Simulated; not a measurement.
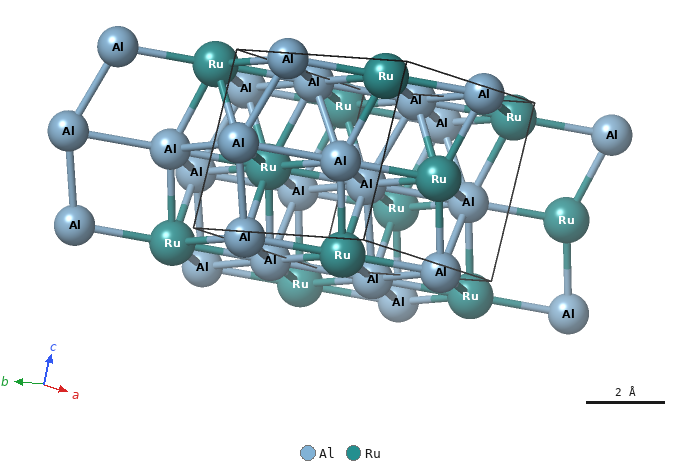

Fig. 1: The structure as given in the input (ball-and-stick view of the reduced cell, repeated 2 × 2 × 1, seen at an oblique angle). Near neighbours in the crystal (not all of them lie inside the picture): Al has 5 Al at 2.59 to 2.74 Å and 5 Ru at 2.56 to 2.73 Å; Ru has 10 Al at 2.56 to 2.73 Å.

## Single-point calculation of Al₂Ru

Al₂Ru (6 atoms in the cell), computed with DFT, PBEsol, plane waves, PAW, no spin polarisation.

The structure derives from a Materials Project entry.

Input:
```yaml
crystal:
  lattice:
    - [0.0, 3.9876480407, 4.385079349]
    - [2.3505690918, 0.0, 4.385079349]
    - [2.3505690918, 4.0123850096, 0.0272023936]
  atoms:
    - { symbol: Al, position: [0.0800569718, 0.420206492, 0.079143336] }
    - { symbol: Al, position: [0.4214857379, 0.0787817919, 0.4222290174] }
    - { symbol: Al, position: [0.1699430282, 0.829793508, 0.170856664] }
    - { symbol: Al, position: [0.8285142621, 0.1712182081, 0.8277709826] }
    - { symbol: Ru, position: [0.7500193277, 0.7498344327, 0.7502103533] }
    - { symbol: Ru, position: [0.4999806723, 0.5001655673, 0.4997896467] }
basis:
  ecutwfc: 420
kpoints:
  mp_grid: { grid: [10, 10, 10] }
hamiltonian:
  xc: pbesol
scf:
  occupations: { method: cold, width: 0.025 }
output:
  forces: true
  eigenvalues: true
  stress: true
```

Run as:
```bash
dft run input.yaml --threads 1 --pin off --max-ram 2560MiB --backend cpu --events-out ev --progress --plain --runs-dir out
```

What the program printed:
```
Engine: dft, x86_64-unknown-linux-gnu
Pseudopotentials: kind: paw
Pseudopotential: Al, paw, valence charge 3, recommended cutoff 420 eV (normal), Al.paw
Pseudopotential: Ru, paw, valence charge 16, recommended cutoff 420 eV (normal), Ru.paw
Functional definition: PBEsol
  exchange = pbesol_x
  correlation = pbesol_c
Crystal: 6 atoms, lattice volume = 82.205 Å³
Basis set: ecut = 420 eV, 1613 PW (Γ), exchange–correlation on 80×72×64 points (8 copies of the dense FFT grid, shifted against one another)
Bands: 28, of which v1, the nominal top of the filled ones, is band 22 counted from 1 (21 counted from 0)
Symmetry: 2 space group operations
Space group: P-1 (ITA 2), of the structure as read, at distance tolerance 4.3e-5 Å
k-points: 504 of 1000
Non-local potential: Al, projectors of the file, l = 0: 2, l = 1: 2, l = 2: 1
Non-local potential: Ru, projectors of the file, l = 0: 3, l = 1: 2, l = 2: 2, l = 3: 1
PAW form: soft (Blöchl's): semilocal exchange-correlation on the pseudo side does not see the compensation charge
PAW frozen core: Al, regenerated for the run's functional, and the local potential with it (the file was generated under x = pbe(κ = 0.804, μ = 0.2195149727645171), c = pbe(β = 0.06672455060314922))
PAW frozen core: Ru, regenerated for the run's functional, and the local potential with it (the file was generated under x = pbe(κ = 0.804, μ = 0.2195149727645171), c = pbe(β = 0.06672455060314922))
PAW one-centre angular grid: Al, 110 points (default); XC on 64 Gauss nodes
PAW one-centre angular grid: Ru, 590 points (default); XC on 64 Gauss nodes
Initial density: superposition of atomic densities (neutral atoms: chi_scale 0, normalization atom), corrected by the library's trained network
Initial wavefunctions: pseudopotential atomic-orbital guess
Functional: x = pbesol(κ = 0.804, μ = 0.12345679012345678), c = pbesol(β = 0.046)
SCF iter   1: F=—  HF=-13735.323708 eV  |F-HF|=—  |Δ(HF+E_count)|=         —  Δρ=6.54e-3  dr2=3.77e-2  ethr=1.77e-3  ⟨swp⟩=7.2  Hψ=67553  notcnv=0
preconditioner: auto → none  [insulator: Δε(μ)=0.176 eV  Ē_g=6.550 eV  σ=0.025 eV  W_gap=1.00  n_scr=16 (ndim 8)  ℏωp=21.7 eV  f_vac=0.000  D(μ)=-0.00/eV (n_scr^D=0)  ε∞_Penn≈11.9]
SCF iter   2: F=—  HF=-13735.317034 eV  |F-HF|=—  |Δ(HF+E_count)|=   6.43e-3  S|Δr|=   3.51e-4  Δρ=1.91e-3  dr2=1.41e-3  ethr=8.57e-5  ⟨swp⟩=3.0  Hψ=27577  notcnv=0  defer=703
SCF iter   3: F=—  HF=-13735.316643 eV  |F-HF|=—  |Δ(HF+E_count)|=   8.86e-5  S|Δr|=   4.42e-4  Δρ=6.06e-4  dr2=8.85e-5  ethr=3.21e-6  ⟨swp⟩=2.3  Hψ=22672  notcnv=0  defer=199
automatic band count: iteration 3 solves 27 bands in place of 28: the levels show a gap, and the empty bands left out lie too high to hold charge; the band table lists the bands solved (type scf.n_extra_bands for more)
SCF iter   4: F=—  HF=-13735.316623 eV  |F-HF|=—  |Δ(HF+E_count)|=   8.61e-6  S|Δr|=   1.66e-5  Δρ=3.44e-5  dr2=1.01e-6  ethr=2.01e-7  ⟨swp⟩=1.2  Hψ=13638  notcnv=0  defer=199
SCF iter   5: F=—  HF=-13735.316612 eV  |F-HF|=—  |Δ(HF+E_count)|=   2.56e-7  S|Δr|=   1.63e-5  Δρ=1.19e-5  dr2=1.01e-7  ethr=2.27e-10  ⟨swp⟩=6.6  Hψ=60007  notcnv=0
SCF iter   6: F=-13735.316612 eV  HF=-13735.316612 eV  |F-HF|=3.10e-8  |Δ(HF+E_count)|=   3.63e-9  S|Δr|=   6.67e-7  Δρ=4.88e-6  dr2=3.82e-8  ethr=2.27e-10  ⟨swp⟩=4.0  Hψ=44575  notcnv=0
Mixer restart at iter 6: flushing history
SCF iter   7: F=—  HF=-13735.317175 eV  |F-HF|=—  |Δ(HF+E_count)|=         —  Δρ=1.49e-6  dr2=1.05e-9  ethr=8.69e-11  ⟨swp⟩=6.7  Hψ=60132  notcnv=0  defer=504
automatic band count: iteration 7 solves 28 bands in place of 27: the mixer's model of the atoms' shells is made anew from all levels, so the SCF keeps every band
SCF iter   8: F=-13735.317175 eV  HF=-13735.317175 eV  |F-HF|=1.49e-10  |Δ(HF+E_count)|=  8.55e-11  S|Δr|=  1.85e-10  Δρ=5.97e-7  dr2=2.30e-10  ethr=2.39e-12  ⟨swp⟩=7.1  Hψ=47737  notcnv=0
SCF 1 converged in 8 iterations: F = -13735.317175 eV  dr2 = 2.30e-10
  greatest PAW one-centre occupation: 0.999 electrons in one spin orbital (limit 2), on the Ru atom at site 5 (counted from 0), in its partial waves of l = 0
SCF converged after 8 iterations
Stability not checked: this state was not tested for a lower state beside it, because cold or Methfessel-Paxton smearing, or corrected tetrahedra, fill the levels in a way that the test cannot read (fill_not_monotonic; see scf.lower_state_search)
Free energy (F): -13735.317175 eV
F+E_penalty+E_count: -13735.317177 eV  (lagrangian_ev)
Harris-Foulkes:  -13735.317175 eV  (|F-HF|=1.49e-10)
Internal energy: -13735.317175 eV  (E = F + TS)
E sigma→0 (E₀):  -13735.317175 eV
Fermi energy:    14.176598 eV
Smearing:        width narrowed from 0.0250 eV (input) to 0.0161 eV after iteration 6, whose occupations did not sum to the number of electrons (Fermi level in a gap)
Step filling:    the computed levels leave a gap of 0.0989 eV = 6.1 smearing widths at the electron count; against every level under it full and every level over it empty, smearing changes F+E_penalty+E_count by +3.64e-8 meV and its σ→0 estimate by -6.65e-7 meV
--- Per-component energies (eV) ---
  E_band       = -288.751985
  E_kinetic    = 1133.877743
  E_local      = -4202.606987  (includes V_loc(G=0)·N_el)
  E_nonlocal   = 732.995874
  E_hartree    = 1555.132620
  E_xc         = -542.210174
  E_vxc        = -601.286037  (∫ρ·V_xc dr)
  E_paw        = -8620.127248  (= ΣΔE_a)
  E_vpaw       = -461.996823  (= ΣTr[D̂ρ^β])
  E_aug_tail   = -0.000402  (compensation charges beyond the density's cutoff)
  E_ewald      = -3792.961750
  E_core_change = 0.583148  (= ΣΔE_core)
  E_smearing   = 0.000000  (= −TS)
  E_closure    = 0.000000  (closes the sum)
  E_count      = -0.000002  (occupations off the electron count; not in F)
  Σ components = -13735.317175   (vs F -13735.317175, Δ=0.00e0)
--- Forces (eV/Å), atoms counted from 1 ---
  atom   1  Al    -0.00055078     0.00015361    -0.00054713
  atom   2  Al     0.00018061     0.00020809    -0.00049985
  atom   3  Al     0.00055078    -0.00015361     0.00054713
  atom   4  Al    -0.00018061    -0.00020809     0.00049985
  atom   5  Ru     0.00010097    -0.00017189     0.00015642
  atom   6  Ru    -0.00010097     0.00017189    -0.00015642
  max |Σ_I F_I| component: 0.00e0 eV/Å
--- Stress (GPa, compression-positive) ---
        0.134629      -0.532681      -0.710391
       -0.532681      -0.744393      -0.045488
       -0.710391      -0.045488       0.937614
  P = ⅓ Tr σ = 0.1093 GPa (1.093 kbar)
--- Band table (eV; the first three rows and the last of 504) ---
  k-point 0: bands = ["-58.3687", "-58.3558", "-28.5304", "-28.4457", "-28.4438", "-28.3941", "-28.3823", "-28.3763", "3.0670", "7.8921", "9.4587", "9.5091", "9.9948", "10.4440", "10.6434", "10.6799", "10.8436", "11.2091", "12.1123", "12.8420", "12.8946", "14.1174", "15.8403", "16.4218", "16.4943", "16.6977", "16.8875", "17.5578"]
  k-point 1: bands = ["-58.3684", "-58.3560", "-28.5294", "-28.4525", "-28.4381", "-28.3945", "-28.3825", "-28.3761", "3.1855", "7.8952", "9.0820", "9.5174", "9.7299", "10.6475", "10.6843", "10.8508", "11.0445", "11.2504", "12.0215", "12.8029", "12.8720", "13.6163", "15.7030", "15.9254", "16.4105", "16.6326", "16.9012", "17.8314"]
  k-point 2: bands = ["-58.3678", "-58.3567", "-28.5266", "-28.4605", "-28.4331", "-28.3955", "-28.3829", "-28.3758", "3.5360", "7.8547", "8.4706", "9.2671", "9.7168", "10.5846", "10.6429", "11.0366", "11.2183", "11.7310", "11.9494", "12.5421", "12.7602", "12.9638", "15.0192", "15.7887", "16.2511", "16.4053", "17.3897", "18.1187"]
  k-point 503: bands = ["-58.3655", "-58.3588", "-28.5168", "-28.4778", "-28.4289", "-28.3928", "-28.3853", "-28.3760", "5.5438", "5.9470", "7.6244", "9.5687", "9.7006", "10.1327", "10.2955", "10.9001", "11.1560", "11.5888", "11.9403", "12.0340", "12.9934", "13.2534", "14.4690", "14.8800", "15.9742", "17.4144", "18.3479", "19.9072"]
```

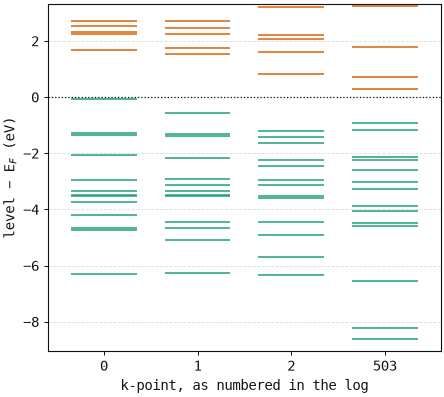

Fig. 2: Kohn–Sham levels near the Fermi level (dotted) at the few k-points that the log prints; levels within 0.02 eV of each other stand side by side. Among these points the highest filled and lowest empty levels are 0.35 eV apart; the gap on the full mesh, 0.10 eV, has an edge at a point that isn't printed.

Results in brief:

| quantity | value |
| --- | --- |
| outcome | converged |
| space group (tolerance 0.01 Å) | P-1 (2) |
| electrons treated | 44 |
| free energy | −13735.3172 eV |
| Fermi energy | 14.177 eV |
| gap on the k-point mesh | 0.10 eV |
| pressure | 0.11 GPa |
| largest force (length of the vector) | 0.001 eV/Å |
| hardware | 1 thread of Intel Xeon (Sapphire Rapids), 32 GiB of memory available, shared host |
| wall time | 79 s |
| peak memory | 1 GiB |

Remarks:

Settings chosen away from the usual ones: scf.occupations.method set to cold (from gaussian); scf.occupations.width set to 0.025 (from 0.01).
